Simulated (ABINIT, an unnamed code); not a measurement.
# A GW chain in ABINIT: BaSnF6 (R-3), part 2 of 3

How does a plane-wave GW calculation on BaSnF6 (R-3) run from the first input to the gap?

ABINIT 10.8.3; PBEsol and many-body steps on it, plane waves. Known limits of the many-body steps: not at the basis limit; exchange with frozen shells missing; no spin-orbit coupling; coarse k mesh.

So far. Step 2 (Ground state): The gap is indirect, with the least direct gap 0.012 eV higher.

**3. Bands along the symmetry lines**

Level of this step: DFT, PBEsol, plane waves, norm-conserving pseudopotentials (ABINIT).

The cheap functional maps the bands first; the places of the edges decide which points the dearer methods must see.

File run.abi:

```
acell 3*1.0 Angstrom
rprim 
  3.701286472037 2.136938740979 2.468737320700
  -3.701286472037 2.136938740979 2.468737320700
  0.000000000000 -4.273877481957 2.468737320700
ntypat 3
znucl 56 50 9
natom 8
typat 1 2 3 3 3 3 3 3
xred 
  0.000000000000 0.000000000000 0.000000000000
  0.500000000000 0.500000000000 0.500000000000
  0.270237980000 0.163880790000 0.569378450000
  0.569378450000 0.270237980000 0.163880790000
  0.836119210000 0.430621550000 0.729762020000
  0.430621550000 0.729762020000 0.836119210000
  0.729762020000 0.836119210000 0.430621550000
  0.163880790000 0.569378450000 0.270237980000
pp_dirpath "pseudos"
pseudos "Ba.upf, Sn.upf, F.upf"
ecut 36
iscf -2
irdden 1
kptopt 0
nkpt 22
kpt 
  0.00000000 0.00000000 0.00000000
  0.12500000 0.00000000 0.00000000
  0.25000000 0.00000000 0.00000000
  0.37500000 0.00000000 0.00000000
  0.50000000 0.00000000 0.00000000
  0.50000000 -0.12500000 0.12500000
  0.50000000 -0.25000000 0.25000000
  0.50000000 -0.37500000 0.37500000
  0.50000000 -0.50000000 0.50000000
  0.47227686 -0.52772314 0.47227686
  0.44455371 -0.55544628 0.44455371
  0.41683057 -0.58316943 0.41683057
  0.38910743 -0.61089257 0.38910743
  0.38910743 0.38910743 0.38910743
  0.29183057 0.29183057 0.29183057
  0.19455371 0.19455371 0.19455371
  0.09727686 0.09727686 0.09727686
  0.00000000 0.00000000 0.00000000
  0.12500000 -0.12500000 0.00000000
  0.25000000 -0.25000000 0.00000000
  0.37500000 -0.37500000 0.00000000
  0.50000000 -0.50000000 0.00000000
istwfk *1
nband 40
nbdbuf 2
tolwfr 1e-08
nstep 40
prtwf 0
prtvol 0
indata_prefix "in"
outdata_prefix "out"
tmpdata_prefix "tmp"
```

Run with:

```
> OMP_NUM_THREADS=1 mpirun -n 4 abinit run.abi > log
```

Numbers of over 12 decimals in the logs are rounded to 6 here.

What it wrote:

```text
.Version 10.8.3 of ABINIT. v10.8.2 released Aug 2026.

 Symmetries : space group R-3 (#148); Bravais hR (rhombohedral)
[... echo of the input left out ...]
== DATASET  1 ==================================================================
-   mpi_nproc: 4, omp_nthreads: 1 (-1 if OMP is not activated)

--- !DatasetInfo
iteration_state: {dtset: 1, }
dimensions: {natom: 8, nkpt: 22, mband: 40, nsppol: 1, nspinor: 1, nspden: 1, mpw: 8189, }
cutoff_energies: {ecut:  36.0, pawecutdg:  -1.0, }
electrons: {nelect:   6.60000000E+01, charge:   0.00000000E+00, occopt:   1.00000000E+00, tsmear:   1.00000000E-02, }

 Real(R)+Recip(G) space primitive vectors, cartesian coordinates (Bohr,Bohr^-1):
 R(1)=  6.9944177  4.0382290  4.6652374  G(1)=  0.0714856  0.0412722  0.0714505
 R(2)= -6.9944177  4.0382290  4.6652374  G(2)= -0.0714856  0.0412722  0.0714505
 R(3)=  0.0000000 -8.0764579  4.6652374  G(3)=  0.0000000 -0.0825444  0.0714505
 Unit cell volume ucvol=  7.9061947E+02 bohr^3
 Angles (23,13,12)=  9.71647875E+01  9.71647875E+01  9.71647875E+01 degrees

 getcut: wavevector=  0.0000  0.0000  0.0000  ngfft=  54  54  54
         ecut(hartree)=     36.000   => boxcut(ratio)=   2.14402

--- Pseudopotential description ------------------------------------------------
- Ba Generated using ONCVPSP code by D. R. Hamann
- 56.00000  10.00000  180301                  znucl, zion, pspdat
12 -116133 2 -1 1936                          pspcod,pspxc,lmax,lloc,mmax
     nproj     2     2     2
  pspatm : epsatm=   26.37418133
         --- l  ekb(1:nproj) -->
             0    6.652372    0.677024
             1    5.027722    0.408462
             2    2.543237    0.416854
 pspatm: atomic psp has been read  and splines computed

- Sn Generated using ONCVPSP code by D. R. Hamann
- 50.00000  14.00000  180301                  znucl, zion, pspdat
12 -116133 2 -1 1628                          pspcod,pspxc,lmax,lloc,mmax
     nproj     2     2     2
  pspatm : epsatm=   32.44585810
         --- l  ekb(1:nproj) -->
[...]
pspatm: atomic psp has been read  and splines computed

- F Generated using ONCVPSP code by D. R. Hamann
-  9.00000   7.00000  180301                  znucl, zion, pspdat
12 -116133 2 -1 832                           pspcod,pspxc,lmax,lloc,mmax
     nproj     2     2     1
  pspatm : epsatm=    4.89824381
         --- l  ekb(1:nproj) -->
[...]
2   -2.394754
 pspatm: atomic psp has been read  and splines computed

--------------------------------------------------------------------------------

================================================================================
 prteigrs : about to open file out_EIG
 Non-SCF case, kpt    1 (  0.00000  0.00000  0.00000), residuals and eigenvalues=
  5.60E-09  3.29E-09  9.34E-09  9.65E-09  5.40E-09  2.54E-09  3.40E-09  6.95E-09
[...]
Non-SCF case, kpt   22 (  0.50000 -0.50000  0.00000), residuals and eigenvalues=
[...]
-2.1677E-02 -2.0734E-02 -1.1614E-02 -8.6337E-03 -8.0380E-03 -7.1801E-03
  2.5231E-03  4.7341E-03  1.0024E-02  2.4661E-01  3.4589E-01  3.6640E-01
[...]
--- !ResultsGS
iteration_state: {dtset: 1, }
comment   : Summary of ground state results
lattice_vectors:
- [  6.9944177,   4.0382290,   4.6652374, ]
- [ -6.9944177,   4.0382290,   4.6652374, ]
- [  0.0000000,  -8.0764579,   4.6652374, ]
lattice_lengths: [   9.32704,    9.32704,    9.32704, ]
lattice_angles: [ 97.165,  97.165,  97.165, ] # degrees, (23, 13, 12)
lattice_volume:   7.9061947E+02
convergence: {deltae:  0.000E+00, res2:  0.000E+00, residm:  9.997E-09, diffor:  0.000E+00, }
etotal    :  -2.54462759E+02
entropy   :   0.00000000E+00
fermie    :   1.18866579E-02
cartesian_stress_tensor: null
pressure_GPa: null
xred      :
- [  0.0000E+00,   0.0000E+00,   0.0000E+00, Ba]
- [  5.0000E-01,   5.0000E-01,   5.0000E-01, Sn]
- [  2.7024E-01,   1.6388E-01,   5.6938E-01,  F]
- [  5.6938E-01,   2.7024E-01,   1.6388E-01,  F]
- [  8.3612E-01,   4.3062E-01,   7.2976E-01,  F]
- [  4.3062E-01,   7.2976E-01,   8.3612E-01,  F]
- [  7.2976E-01,   8.3612E-01,   4.3062E-01,  F]
- [  1.6388E-01,   5.6938E-01,   2.7024E-01,  F]
cartesian_forces: null
force_length_stats: {min: null, max: null, mean: null, }

 Integrated electronic density in atomic spheres:
 ------------------------------------------------
 Atom  Sphere_radius  Integrated_density
[...]
================================================================================

 ----iterations are completed or convergence reached----

 Mean square residual over all n,k,spin=   57.790E-10; max=  99.973E-10
 reduced coordinates (array xred) for    8 atoms
[...]
0.729762020000      0.836119210000      0.430621550000
       0.163880790000      0.569378450000      0.270237980000

 cartesian coordinates (angstrom) at end:
[...]
7     -0.393658     1.505769     4.928841
    8     -1.500863     0.411966     2.477371
 length scales=  1.889726125908  1.889726125908  1.889726125908 bohr
              =  1.000000000000  1.000000000000  1.000000000000 angstroms
 prteigrs : about to open file out_EIG
 Eigenvalues (hartree) for nkpt=  22  k points:
 kpt#   1, nband= 40, wtk=  1.00000, kpt=  0.0000  0.0000  0.0000 (reduced coord)
[...]
kpt#   2, nband= 40, wtk=  1.00000, kpt=  0.1250  0.0000  0.0000 (reduced coord)
[...]
kpt#   3, nband= 40, wtk=  1.00000, kpt=  0.2500  0.0000  0.0000 (reduced coord)
[...]
kpt#  21, nband= 40, wtk=  1.00000, kpt=  0.3750 -0.3750  0.0000 (reduced coord)
[...]
kpt#  22, nband= 40, wtk=  1.00000, kpt=  0.5000 -0.5000  0.0000 (reduced coord)
[...]
-0.02168   -0.02073   -0.01161   -0.00863   -0.00804   -0.00718    0.00252    0.00473
   0.01002    0.24661    0.34589    0.36640    0.38548    0.38998    0.39607    0.41060

== END DATASET(S) ==============================================================
================================================================================

 -outvars: echo values of variables after computation  --------
            nband          40
             nkpt          22
          spgroup         148
 [... the other variables as echoed above ...]

 Calculation completed.
```

Numbers from this step:

```
gap                        : 5.296 eV
k of the valence top       : 0.5, 0, 0
k of the conduction bottom : 0, 0, 0
least direct gap           : 5.308 eV
```

The gap is 5.296 eV, as in the run before at this level.

Electronic bands along the path, in eV, zero at the top of the highest filled band:

```tsv
point	band 30	band 31	band 32	band 33	band 34	band 35	band 36	band 37
Γ	-0.59	-0.08	-0.08	-0.01	5.30	9.79	9.79	10.39
L	-0.44	-0.21	-0.14	0.00	6.42	8.85	9.31	9.46
T	-0.46	-0.19	-0.07	-0.07	6.71	8.88	9.04	9.04
P0	-0.53	-0.11	-0.07	-0.07	6.67	9.20	9.20	9.29
jump to P2	-0.53	-0.11	-0.07	-0.07	6.67	9.20	9.20	9.29
Γ	-0.59	-0.08	-0.08	-0.01	5.30	9.79	9.79	10.39
F	-0.52	-0.26	-0.19	-0.05	6.39	9.09	9.65	10.17
```

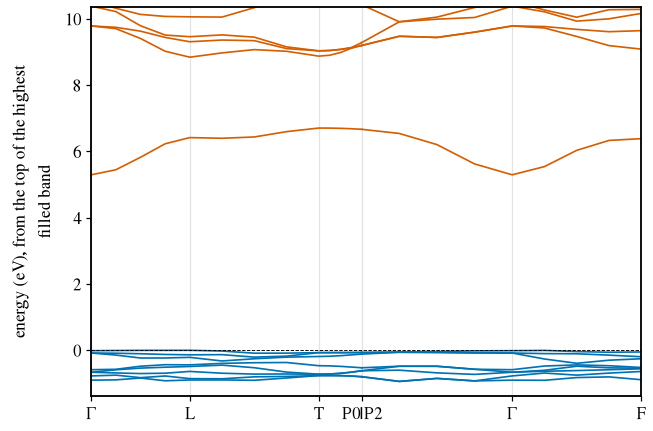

Electronic bands along the path; lines of filled and empty bands in two colours.

**4. Empty states on the mesh, 2×2×2 mesh, 98 bands**

The sums over transitions need many empty states on a uniform mesh; this step solves for them.

File run.abi:

```
acell 3*1.0 Angstrom
rprim 
  3.701286472037 2.136938740979 2.468737320700
  -3.701286472037 2.136938740979 2.468737320700
  0.000000000000 -4.273877481957 2.468737320700
ntypat 3
znucl 56 50 9
natom 8
typat 1 2 3 3 3 3 3 3
xred 
  0.000000000000 0.000000000000 0.000000000000
  0.500000000000 0.500000000000 0.500000000000
  0.270237980000 0.163880790000 0.569378450000
  0.569378450000 0.270237980000 0.163880790000
  0.836119210000 0.430621550000 0.729762020000
  0.430621550000 0.729762020000 0.836119210000
  0.729762020000 0.836119210000 0.430621550000
  0.163880790000 0.569378450000 0.270237980000
pp_dirpath "pseudos"
pseudos "Ba.upf, Sn.upf, F.upf"
ecut 36
ngkpt 2 2 2
nshiftk 1
shiftk 0 0 0
kptopt 1
chksymbreak 0
iscf -2
irdden 1
istwfk *1
nband 98
nbdbuf 8
tolwfr 1e-09
nstep 60
prtvol 0
indata_prefix "in"
outdata_prefix "out"
tmpdata_prefix "tmp"
```

What it wrote:

```text
.Version 10.8.3 of ABINIT. v10.8.2 released Aug 2026.

 Symmetries : space group R-3 (#148); Bravais hR (rhombohedral)
[... echo of the input left out ...]
== DATASET  1 ==================================================================
-   mpi_nproc: 4, omp_nthreads: 1 (-1 if OMP is not activated)

--- !DatasetInfo
iteration_state: {dtset: 1, }
dimensions: {natom: 8, nkpt: 4, mband: 98, nsppol: 1, nspinor: 1, nspden: 1, mpw: 8173, }
cutoff_energies: {ecut:  36.0, pawecutdg:  -1.0, }
electrons: {nelect:   6.60000000E+01, charge:   0.00000000E+00, occopt:   1.00000000E+00, tsmear:   1.00000000E-02, }

 Real(R)+Recip(G) space primitive vectors, cartesian coordinates (Bohr,Bohr^-1):
 R(1)=  6.9944177  4.0382290  4.6652374  G(1)=  0.0714856  0.0412722  0.0714505
 R(2)= -6.9944177  4.0382290  4.6652374  G(2)= -0.0714856  0.0412722  0.0714505
 R(3)=  0.0000000 -8.0764579  4.6652374  G(3)=  0.0000000 -0.0825444  0.0714505
 Unit cell volume ucvol=  7.9061947E+02 bohr^3
 Angles (23,13,12)=  9.71647875E+01  9.71647875E+01  9.71647875E+01 degrees

 getcut: wavevector=  0.0000  0.0000  0.0000  ngfft=  54  54  54
         ecut(hartree)=     36.000   => boxcut(ratio)=   2.14402

--- Pseudopotential description ------------------------------------------------
- Ba Generated using ONCVPSP code by D. R. Hamann
- 56.00000  10.00000  180301                  znucl, zion, pspdat
12 -116133 2 -1 1936                          pspcod,pspxc,lmax,lloc,mmax
     nproj     2     2     2
  pspatm : epsatm=   26.37418133
         --- l  ekb(1:nproj) -->
             0    6.652372    0.677024
             1    5.027722    0.408462
             2    2.543237    0.416854
 pspatm: atomic psp has been read  and splines computed

- Sn Generated using ONCVPSP code by D. R. Hamann
- 50.00000  14.00000  180301                  znucl, zion, pspdat
12 -116133 2 -1 1628                          pspcod,pspxc,lmax,lloc,mmax
     nproj     2     2     2
  pspatm : epsatm=   32.44585810
         --- l  ekb(1:nproj) -->
[...]
pspatm: atomic psp has been read  and splines computed

- F Generated using ONCVPSP code by D. R. Hamann
-  9.00000   7.00000  180301                  znucl, zion, pspdat
12 -116133 2 -1 832                           pspcod,pspxc,lmax,lloc,mmax
     nproj     2     2     1
  pspatm : epsatm=    4.89824381
         --- l  ekb(1:nproj) -->
[...]
2   -2.394754
 pspatm: atomic psp has been read  and splines computed

--------------------------------------------------------------------------------

================================================================================
 prteigrs : about to open file out_EIG
 Non-SCF case, kpt    1 (  0.00000  0.00000  0.00000), residuals and eigenvalues=
  5.96E-10  1.68E-10  3.01E-10  6.14E-10  5.80E-10  3.39E-10  4.12E-10  1.37E-10
[...]
4.59E-10  3.29E-10  6.12E-10  3.53E-10  7.72E-10  7.89E-10  1.99E-10  8.63E-10
[...]
3.97E-07  7.59E-06
 -8.3446E-01 -7.4716E-01 -7.4716E-01 -7.3661E-01 -7.1361E-01 -7.1047E-01
 -7.1047E-01 -6.5579E-01 -6.5559E-01 -6.5559E-01 -6.1289E-01 -6.1289E-01
 -2.8776E-01 -2.8760E-01 -2.8760E-01 -1.8541E-01 -9.5856E-02 -8.0332E-02
[...]
1.2393E+00  1.2592E+00  1.2787E+00  1.2787E+00  1.2965E+00  1.3530E+00
  1.3554E+00  1.3554E+00  1.3587E+00  1.3587E+00  1.3648E+00  1.3886E+00
  1.3886E+00  1.4075E+00
 prteigrs : prtvol=0 or 1, do not print more k-points.

--- !ResultsGS
iteration_state: {dtset: 1, }
comment   : Summary of ground state results
lattice_vectors:
- [  6.9944177,   4.0382290,   4.6652374, ]
- [ -6.9944177,   4.0382290,   4.6652374, ]
- [  0.0000000,  -8.0764579,   4.6652374, ]
lattice_lengths: [   9.32704,    9.32704,    9.32704, ]
lattice_angles: [ 97.165,  97.165,  97.165, ] # degrees, (23, 13, 12)
lattice_volume:   7.9061947E+02
convergence: {deltae:  0.000E+00, res2:  0.000E+00, residm:  9.959E-10, diffor:  0.000E+00, }
etotal    :  -2.54462759E+02
entropy   :   0.00000000E+00
fermie    :   1.18866579E-02
cartesian_stress_tensor: null
pressure_GPa: null
xred      :
- [  0.0000E+00,   0.0000E+00,   0.0000E+00, Ba]
- [  5.0000E-01,   5.0000E-01,   5.0000E-01, Sn]
- [  2.7024E-01,   1.6388E-01,   5.6938E-01,  F]
- [  5.6938E-01,   2.7024E-01,   1.6388E-01,  F]
- [  8.3612E-01,   4.3062E-01,   7.2976E-01,  F]
- [  4.3062E-01,   7.2976E-01,   8.3612E-01,  F]
- [  7.2976E-01,   8.3612E-01,   4.3062E-01,  F]
- [  1.6388E-01,   5.6938E-01,   2.7024E-01,  F]
cartesian_forces: null
force_length_stats: {min: null, max: null, mean: null, }

 Integrated electronic density in atomic spheres:
 ------------------------------------------------
 Atom  Sphere_radius  Integrated_density
[...]
================================================================================

 ----iterations are completed or convergence reached----

 Mean square residual over all n,k,spin=   51.131E-11; max=  99.594E-11
 reduced coordinates (array xred) for    8 atoms
[...]
0.729762020000      0.836119210000      0.430621550000
       0.163880790000      0.569378450000      0.270237980000

 cartesian coordinates (angstrom) at end:
    1      0.000000     0.000000     0.000000
    2      0.000000     5e-13     3.703106
    3      0.393658    -1.505769     2.477371
[...]
7     -0.393658     1.505769     4.928841
    8     -1.500863     0.411966     2.477371
 length scales=  1.889726125908  1.889726125908  1.889726125908 bohr
              =  1.000000000000  1.000000000000  1.000000000000 angstroms
 prteigrs : about to open file out_EIG
 Eigenvalues (hartree) for nkpt=   4  k points:
 kpt#   1, nband= 98, wtk=  0.12500, kpt=  0.0000  0.0000  0.0000 (reduced coord)
[...]
1.21449    1.22862    1.22862    1.23931    1.23931    1.25924    1.27867    1.27867
   1.29645    1.35301    1.35545    1.35545    1.35865    1.35865    1.36481    1.38858
   1.38859    1.40748
 prteigrs : prtvol=0 or 1, do not print more k-points.

== END DATASET(S) ==============================================================
================================================================================

 -outvars: echo values of variables after computation  --------
            nband          98
             nkpt           4
          spgroup         148
 [... the other variables as echoed above ...]

 Calculation completed.
```

This step gave:

```yaml
gap: 5.296 eV
k_of_the_valence_top: 0.5, 0, 0
k_of_the_conduction_bottom: 0, 0, 0
least_direct_gap: 5.308 eV
k_points_computed: 4
lowest_point_of_the_top_converged_band_above_the_valence_top: 35.94 eV
```

On this mesh the gap is 5.296 eV.

**5. Screening, 2×2×2 mesh, 90 bands, screening to 98 eV**

The RPA dielectric matrix is built and inverted for each q.

This step: RPA screening on PBEsol, plane waves, norm-conserving pseudopotentials.

run.abi, as its differences from that of step 4:

```diff
@@ -26,10 +26,11 @@
 chksymbreak 0
-iscf -2
-irdden 1
 istwfk *1
-nband 98
-nbdbuf 8
-tolwfr 1e-09
-nstep 60
-prtvol 0
+occopt 1
+irdwfk 1
+optdriver 3
+nband 90
+ecuteps 3.6
+inclvkb 2
+awtr 1
+symchi 1
 indata_prefix "in"
```

What it wrote:

```text
.Version 10.8.3 of ABINIT. v10.8.2 released Aug 2026.

 Symmetries : space group R-3 (#148); Bravais hR (rhombohedral)
[... echo of the input left out ...]
== DATASET  1 ==================================================================
-   mpi_nproc: 4, omp_nthreads: 1 (-1 if OMP is not activated)

--- !DatasetInfo
iteration_state: {dtset: 1, }
dimensions: {natom: 8, nkpt: 4, mband: 90, nsppol: 1, nspinor: 1, nspden: 1, mpw: 8173, }
cutoff_energies: {ecut:  36.0, pawecutdg:  -1.0, }
electrons: {nelect:   6.60000000E+01, charge:   0.00000000E+00, occopt:   1.00000000E+00, tsmear:   1.00000000E-02, }

 SCREENING: Calculation of the susceptibility and dielectric matrices

 Based on a program developped by R.W. Godby, V. Olevano, G. Onida, and L. Reining.
 Incorporated in ABINIT by V. Olevano, G.-M. Rignanese, and M. Torrent.
.Using double precision arithmetic ; gwpc =  8

[... cell and pseudopotentials left out ...]
--------------------------------------------------------------------------------

 ==== K-mesh for the wavefunctions ====
 Number of points in the irreducible wedge :     4
[... list of points left out ...]
 Together with  6 symmetry operations and time-reversal symmetry
 yields     8 points in the full Brillouin Zone.

 ==== Q-mesh for the screening function ====
 Number of points in the irreducible wedge :     4
[... list of points left out ...]
 Together with  6 symmetry operations and time-reversal symmetry
 yields     8 points in the full Brillouin Zone.

 setmesh: FFT mesh size selected  =    36x   36x   36
          total number of points  =        46656

 vcoul_init : cutoff-mode = AUXILIARY_FUNCTION
 q-points for optical limit:   1
     1)      0.000010    0.000020    0.000030

- screening: taking advantage of time-reversal symmetry
- Maximum band index for partially occupied states nbvw = 33
- Remaining bands to be divided among processors   nbcw = 57
- Number of bands treated by each node ~14

 Number of electrons calculated from density =   66.0000; Expected =   66.0000
 average of density, n =  0.083479
 r_s =    1.4194
 omega_plasma =   27.8704 [eV]

 calculating chi0 at frequencies [eV] :
  1    0.000000E+00    0.000000E+00
  2    0.000000E+00    2.787044E+01

--------------------------------------------------------------------------------
  q-point number  1        q = ( 0.000000, 0.000000, 0.000000) [r.l.u.]
--------------------------------------------------------------------------------
[... chi0 elements left out ...]
 For q-point:  0.000010 0.000020 0.000030
  dielectric constant =   2.4078
  dielectric constant without local fields =   2.6053

  Average fulfillment of the sum rule on Im[epsilon] for q-point    1 :     32.85  [%]
[... wings left out ...]
  q-point number  2        q = ( 0.500000, 0.000000, 0.000000) [r.l.u.]
--------------------------------------------------------------------------------
[... chi0 elements left out ...]
  Average fulfillment of the sum rule on Im[epsilon] for q-point    2 :     39.97  [%]

 [... 2 further q-points ...]
```

Numbers from this step:

| Property | Result |
| --- | --- |
| ε∞ with local fields, on this mesh, along the program's q direction | 2.408 |
| the same without local fields | 2.605 |
| plasma frequency | 27.87 eV |
| plane waves in the screening matrix | 243 |

Local fields lower ε∞ by 8 %. On a Γ-centred mesh this coarse the value itself is usually too large, while a short band sum pulls it down.

(Continued in part 3 of 3.)

[Paths, hosts, dates, memory and timing lines, banners, echoed tables and standing remarks are left out of the program output.]

[Logs are printed without paths, hosts, clocks, repeated set-up lines and the standing remarks that a program may print on its own settings, such as how far it seeks lower states.]

[Runs of the session that timed out or met a known fault of the program may be left out.]

[Hosts, paths, dates, database ids (printed as entryN), source tags and the programs' standing remarks are cut or masked in the printed files.]

[G0W0 gaps are taken among the corrected bands and points alone; a level outside them can change the order at an edge.]

[Where the unnamed code stands beside ABINIT at settings called matched, ABINIT's density can come from a denser mesh and the files from another edition; pairs whose starting gaps differed by over 0.03 eV were left out, so agreement reads better than it is.]
